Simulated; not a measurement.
# Zn2SeS: a closer look at a trial structure

This session takes a relaxed cell of Zn2SeS and sets out to see whether it has a gap, which orbitals make up the states near it and how charge is shared, tighten the relaxation, test it by its phonons and locate the band edges and the effective masses.

Method: DFT PBE, scalar-relativistic, plane waves, PAW.

2 further runs of the same task are left out: 1 that didn't finish, 1 set aside as unsound or not needed.

### Step 1. Starting point

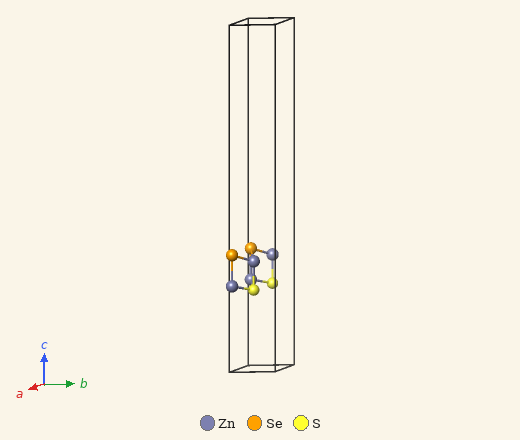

Start, viewed slightly off an axis; zinc blue, selenium orange, sulfur yellow. 2×1×1 cells are drawn.

As a file:

```cif
data_structure
_symmetry_space_group_name_H-M 'P3m1'
_symmetry_Int_Tables_number 156
_cell_length_a 3.9992
_cell_length_b 3.9992
_cell_length_c 30.4067
_cell_angle_alpha 90.000
_cell_angle_beta 90.000
_cell_angle_gamma 120.000
_cell_volume 421.16
loop_
_atom_site_label
_atom_site_type_symbol
_atom_site_symmetry_multiplicity
_atom_site_Wyckoff_symbol
_atom_site_fract_x
_atom_site_fract_y
_atom_site_fract_z
_atom_site_occupancy
Zn1 Zn 1 b 0.33333 0.66667 0.32514 1
Zn2 Zn 1 c 0.66667 0.33333 0.26045 1
Se1 Se 1 c 0.66667 0.33333 0.35007 1
S1 S 1 b 0.33333 0.66667 0.24237 1
```

The cell was relaxed beforehand at this level, from a generated guess; it is a trial structure. At a tolerance of 0.02 Å it has layer group p3m1 (No. 69); it has 3.46 Å²/atom, an uncorrected energy of -0.63 eV/atom over the elements.

It is a sheet, periodic along a and b, with vacuum along c; volumes and pressures of the box carry no meaning, and space groups named for it are those of the box.

### Step 2. Static run: bands, density of states and charges

input.yaml reads:

```yaml
crystal:
  lattice:
    - [3.9992146511, -2.965e-07, 0.0]
    - [-1.9996070688, 3.4634216313, 0.0]
    - [0.0, 0.0, 30.40672]
  atoms:
    - { symbol: Zn, position: [0.3333333333, 0.6666666667, 0.3251403543] }
    - { symbol: Zn, position: [0.6666666667, 0.3333333333, 0.2604516639] }
    - { symbol: Se, position: [0.6666666667, 0.3333333333, 0.3500672223] }
    - { symbol: S, position: [0.3333333333, 0.6666666667, 0.2423698267] }
  periodic: [true, true, false]
basis:
  ecutwfc: 420
kpoints:
  mp_grid: { grid: [12, 12, 1] }
  band_path:
    path:
      - [0.0, 0.0, 0.0]
      - [0.5, 0.0, 0.0]
      - [0.33333333, 0.33333333, 0.0]
      - [0.0, 0.0, 0.0]
    npoints: 14
hamiltonian:
  xc: pbe
scf:
  occupations: { method: gaussian, width: 0.02 }
  n_extra_bands: 10
output:
  forces: true
  stress: true
  eigenvalues: true
  populations: true
  dos: { projected: true, de: 0.02, nscf_kmesh: { grid: [18, 18, 1] } }
  bader: true
  write_density: true
  write_potential: true
  elf: true
  volumetric_format: npy
```

Started as:

```
$ dft run input.yaml --threads 1 --pin off --max-ram 2560MiB --backend cpu --events-out ev --progress --plain --runs-dir out
```

Output:

```text
Warning: RAYON_NUM_THREADS=1 ignored (pool sized by the plan → 1); use --threads N
scf.n_extra_bands = 10 over 23 filled bands (N_el = 46.0): the run solves 33 bands
Engine: dft, aarch64-unknown-linux-gnu
Pseudopotentials: kind: paw
Pseudopotential: Zn, paw, valence charge 12, recommended cutoff 420 eV (normal), Zn.paw
Pseudopotential: Se, paw, valence charge 16, recommended cutoff 420 eV (normal), Se.paw
Pseudopotential: S, paw, valence charge 6, recommended cutoff 420 eV (normal), S.paw
Functional definition: PBE
  parameter kappa = 0.804
  parameter beta = 0.06672455060314922
  exchange = pbe_x(kappa = kappa, mu = beta*pi^2/3)
  correlation = pbe_c(beta = beta)
Crystal: 4 atoms, lattice volume = 421.162 Å³
Basis set: ecut = 420 eV, 8297 PW (Γ), exchange–correlation on 54×54×432 points (8 copies of the dense FFT grid, shifted against one another)
Bands: 33, of which v1, the nominal top of the filled ones, is band 23 counted from 1 (22 counted from 0)
Symmetry: 6 space group operations
Space group: P3m1 (ITA 156), of the structure as read, at distance tolerance 7.5e-5 Å
k-points: 19 of 144 (time reversal used)
Non-local potential: Zn, projectors of the file, l = 0: 2, l = 1: 2, l = 2: 3, l = 3: 1
Non-local potential: Se, projectors of the file, l = 0: 2, l = 1: 2, l = 2: 3, l = 3: 1
Non-local potential: S, projectors of the file, l = 0: 2, l = 1: 2, l = 2: 2
PAW form: soft (Blöchl's): semilocal exchange-correlation on the pseudo side does not see the compensation charge
PAW one-centre angular grid: Zn, 590 points (default); XC on 64 Gauss nodes
PAW one-centre angular grid: Se, 590 points (default); XC on 64 Gauss nodes
PAW one-centre angular grid: S, 110 points (default); XC on 64 Gauss nodes
Initial density: superposition of atomic densities (neutral atoms: chi_scale 0, normalization atom), corrected by the library's trained network
Initial wavefunctions: pseudopotential atomic-orbital guess
Functional: x = pbe(κ = 0.804, μ = 0.2195149727645171), c = pbe(β = 0.06672455060314922)
SCF iter   1: F=—  HF=-13011.726127 eV  |F-HF|=—  |Δ(HF+E_count)|=         —  Δρ=7.48e-4  dr2=5.06e-3  ethr=1.77e-3  ⟨swp⟩=13.7  Hψ=4631  notcnv=0  defer=2
preconditioner: auto → Resta (q_TF=auto, 1.886 Å⁻¹)  ε∞=1.8  [insulator: Δε(μ)=1.724 eV  Ē_g=11.818 eV  σ=0.020 eV  W_gap=1.00  n_scr=48 (ndim 8)  ℏωp=10.9 eV  f_vac=0.773  D(μ)=0.00/eV (n_scr^D=0)  ε∞_Penn≈1.8  vacuum switching on, ρ_ref=1.0e-2 e/Å³]
SCF iter   2: F=—  HF=-13011.728151 eV  |F-HF|=—  |Δ(HF+E_count)|=   2.02e-3  Δρ=3.95e-4  dr2=8.47e-4  ethr=1.10e-5  ⟨swp⟩=3.4  Hψ=1643  notcnv=0  defer=106
SCF iter   3: F=—  HF=-13011.728405 eV  |F-HF|=—  |Δ(HF+E_count)|=   2.54e-4  Δρ=1.70e-4  dr2=1.83e-4  ethr=1.84e-6  ⟨swp⟩=2.8  Hψ=1015  notcnv=0  defer=106
SCF iter   4: F=—  HF=-13011.728662 eV  |F-HF|=—  |Δ(HF+E_count)|=   2.57e-4  Δρ=8.91e-5  dr2=1.32e-4  ethr=3.97e-7  ⟨swp⟩=3.6  Hψ=1230  notcnv=0  defer=106
SCF iter   5: F=—  HF=-13011.728645 eV  |F-HF|=—  |Δ(HF+E_count)|=   1.71e-5  Δρ=4.53e-5  dr2=7.13e-6  ethr=2.88e-7  ⟨swp⟩=2.3  Hψ=671  notcnv=0  defer=106
SCF iter   6: F=—  HF=-13011.728678 eV  |F-HF|=—  |Δ(HF+E_count)|=   3.27e-5  Δρ=4.59e-5  dr2=5.10e-6  ethr=1.55e-8  ⟨swp⟩=2.7  Hψ=1080  notcnv=0  defer=106
SCF iter   7: F=—  HF=-13011.728675 eV  |F-HF|=—  |Δ(HF+E_count)|=   2.99e-6  Δρ=1.11e-5  dr2=1.63e-6  ethr=1.11e-8  ⟨swp⟩=2.9  Hψ=1046  notcnv=0  defer=106
SCF iter   8: F=—  HF=-13011.728675 eV  |F-HF|=—  |Δ(HF+E_count)|=   3.43e-7  Δρ=5.17e-6  dr2=1.20e-7  ethr=3.55e-9  ⟨swp⟩=2.4  Hψ=988  notcnv=0  defer=106
SCF iter   9: F=-13011.728675 eV  HF=-13011.728675 eV  |F-HF|=5.97e-9  |Δ(HF+E_count)|=   7.58e-9  Δρ=1.37e-6  dr2=9.40e-9  ethr=2.17e-10  ⟨swp⟩=25.1  Hψ=6666  notcnv=0
SCF 1 converged in 9 iterations: F = -13011.728675 eV  dr2 = 9.40e-9
NSCF: frozen V_eff on 43 k-points
NSCF: frozen V_eff on 37 k-points
SCF converged after 9 iterations
Free energy (F): -13011.728675 eV
Harris-Foulkes:  -13011.728675 eV  (|F-HF|=5.97e-9)
Internal energy: -13011.728675 eV  (E = F + TS)
E sigma→0 (E₀):  -13011.728675 eV
Fermi energy:    -4.982819 eV
--- Per-component energies (eV) ---
  E_band       = -936.211833
  E_kinetic    = 486.217409
  E_local      = -89499.908483  (includes V_loc(G=0)·N_el)
  E_nonlocal   = 662.461571
  E_hartree    = 44142.865511
  E_xc         = -474.596779
  E_vxc        = -288.036095  (∫ρ·V_xc dr)
  E_paw        = -6169.070639  (= ΣΔE_a)
  E_vpaw       = -582.670700  (= ΣTr[D̂ρ^β])
  E_aug_tail   = -0.001279  (compensation charges beyond the density's cutoff)
  E_ewald      = 37840.304015
  E_smearing   = -0.000000  (= −TS)
  E_closure    = -0.000000  (closes the sum)
  Σ components = -13011.728675   (vs F -13011.728675, Δ=0.00e0)
--- Forces (eV/Å), atoms counted from 1 ---
  atom   1  Zn     0.00000000    -0.00000000     0.00117742
  atom   2  Zn     0.00000000     0.00000000     0.00004280
  atom   3  Se    -0.00000000     0.00000000    -0.00144797
  atom   4  S      0.00000000    -0.00000000     0.00022224
  max |Σ_I F_I| component: 5.51e-6 eV/Å
--- 2D stress c σ (N/m, compression-positive) ---
       -0.010322      -0.000000      -0.000000
       -0.000000      -0.010322       0.000000
        0.000000       0.000000       0.000000
  P = ½ c Tr σ = -0.0103 N/m
--- Band table (eV; the first three rows and the last of 19) ---
  k-point 0: bands = ["-52.3553", "-52.3553", "-52.3414", "-52.3414", "-52.3395", "-18.7856", "-18.1665", "-12.5531", "-12.5531", "-12.2904", "-12.2904", "-12.1422", "-12.0893", "-12.0893", "-11.8932", "-11.7848", "-11.7848", "-10.0496", "-6.9086", "-6.9086", "-6.5178", "-5.8590", "-5.8590", "-4.1068", "-3.4343", "-0.5487 (-0.5516°)", "-0.4368 (-0.4388°)", "0.1199", "0.1199", "0.4133", "0.5349", "0.5387", "0.5387"]
  k-point 1: bands = ["-52.3553", "-52.3553", "-52.3415", "-52.3414", "-52.3395", "-18.7458", "-18.1399", "-12.5536", "-12.5387", "-12.2953", "-12.2798", "-12.1601", "-12.0914", "-12.0636", "-11.8889", "-11.8028", "-11.7852", "-9.9867", "-7.3793", "-7.0092", "-6.4542", "-6.3089", "-5.9456", "-3.7282", "-2.9955", "-0.5748 (-0.5760°)", "-0.3546 (-0.3572°)", "-0.0856 (-0.0877°)", "0.3014", "0.3509", "0.4979", "0.7143", "0.7355"]
  k-point 2: bands = ["-52.3553", "-52.3552", "-52.3415", "-52.3414", "-52.3394", "-18.6326", "-18.0666", "-12.5494", "-12.4980", "-12.3064", "-12.2517", "-12.1774", "-12.0952", "-12.0310", "-11.8731", "-11.8414", "-11.7866", "-9.8308", "-8.2497", "-7.2684", "-7.1331", "-6.4273", "-6.1659", "-3.0594", "-2.3091", "-0.8521 (-0.8521°)", "-0.2385 (-0.2392°)", "-0.0589 (-0.0625°)", "0.4109", "0.6654", "0.7339", "0.9683", "1.1766"]
  k-point 18: bands = ["-52.3552", "-52.3551", "-52.3415", "-52.3415", "-52.3393", "-17.9436", "-17.7554", "-12.3162", "-12.2853", "-12.2423", "-12.1979", "-12.1157", "-12.0712", "-11.9494", "-11.8622", "-11.8458", "-11.6521", "-10.3724", "-10.1884", "-9.6142", "-8.1159", "-7.4336", "-7.0558", "-1.2656", "-1.0965", "-0.6829", "0.1389", "1.3111", "1.9755", "2.4254 (2.4254°)", "3.0147 (3.0147°)", "3.2782", "3.3319"]
  ° read free of the cell's end (the report's vacuum.weakly_bound_levels)
--- Löwdin populations: 4 sites ---
  site symbol       q [e]
     0     Zn     10.7816
     1     Zn     10.7606
     2     Se     16.9770
     3      S      7.0292
  spilling = 0.009818 (of n_electrons = 46.000000)
--- Bader charges: 4 sites ---
  site symbol  charge [e]  shift [e]
     0     Zn      0.7437     0.0002
     1     Zn      0.8652     0.0009
     2     Se     -0.7283     0.0001
     3      S     -0.8806     0.0012
  estimated error of the sums over rays = 3.6e-4 e
```

It took 2.9 min on 1 thread of Arm Neoverse V1, shared host; peak memory 0.74 GiB.

By site:

```csv
atom,Löwdin electrons,Bader charge (e),Bader volume (Å³)
Zn1,10.78,+0.74,14.5
Zn2,10.76,+0.87,14.8
Se3,16.98,-0.73,33.7
S4,7.03,-0.88,30.5
```

The Löwdin counts miss 0.45 of the 46 electrons, which the atomic orbitals do not span, so they are no charges.

From bands.tsv, the levels nearest the gap at the path's corners, in eV from the valence-band top:

```
point  band 20  band 21  band 22  band 23  band 24  band 25  band 26  band 27
    Γ    -1.05    -0.66     0.00     0.00     1.75     2.42     5.31     5.42
    M    -2.33    -2.17    -1.05    -0.92     2.96     3.76     4.27     5.67
    K    -3.76    -2.26    -1.58    -1.20     4.59     4.76     5.18     6.00
    Γ    -1.05    -0.66     0.00     0.00     1.75     2.42     5.31     5.42
```

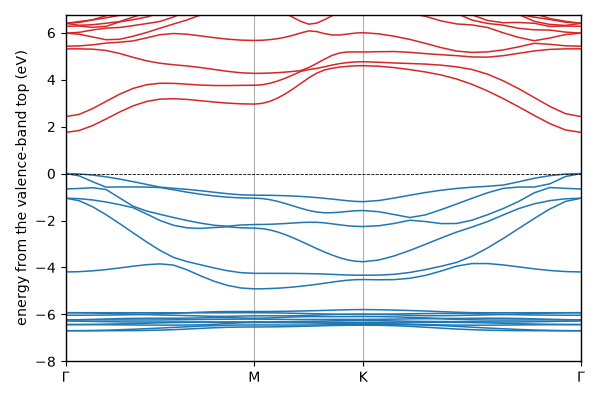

Bands along the path; filled bands blue, empty bands red. Deeper bands lie below the window drawn.

States per cell in windows of 1 eV, from dos.tsv and pdos.tsv (zero at the valence-band top):

```
from  to  total  Zn 4s  Zn 3d  Se 4p  S 3p
  -6  -5   3.92   0.01   3.81   0.02  0.02
  -5  -4   2.36   0.62   0.32   0.58  0.70
  -4  -3   1.63   0.28   0.16   0.41  0.62
  -3  -2   2.78   0.06   0.15   0.93  1.47
  -2  -1   2.51   0.03   0.16   1.16  1.04
  -1   0   2.72   0.01   0.15   1.63  0.84
   0   1   0.01   0.00   0.00   0.01  0.00
   1   2   0.03   0.02   0.00   0.00  0.00
   2   3   0.34   0.20   0.00   0.03  0.04
   3   4   2.00   0.86   0.01   0.21  0.26
   4   5   3.21   0.85   0.01   0.41  0.30
   5   6   2.70   0.10   0.00   0.06  0.05
```

The solved bands begin to run out at 6.4 eV, so nothing above is shown.

A further 30 or so states lie below the table's range.

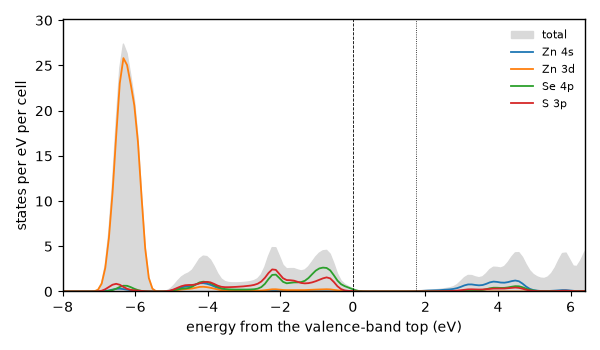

Total and projected density of states, smoothed over about 0.40 eV. The dotted line marks the lowest empty level found on the path.

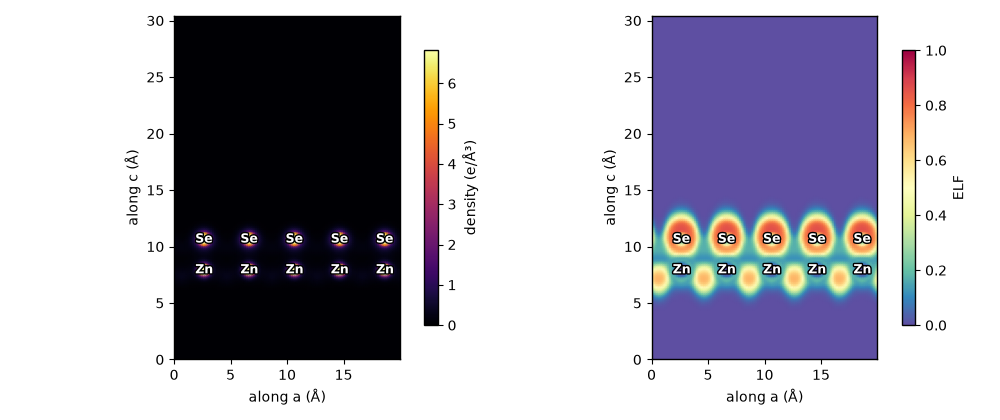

Density (left) and ELF (right) in a lattice plane of the grid's cell (edges 4.00 and 30.41 Å, at 0.333 of the third edge), which holds Zn and Se. Only atoms in the plane are labelled; the density scale stops at 6.82 e/Å³. Both are smooth fields of the valence electrons: close to the nuclei they are not physical.

Maxima of ELF outside the ion cores: 0.91 beside S, off the lines to its neighbours, 0.8 Å from S; 0.86 beside Se, off the lines to its neighbours, 0.9 Å from Se; 0.83 in the shell around S, 0.8 Å from S.

(Continued in part 2 of 3.)
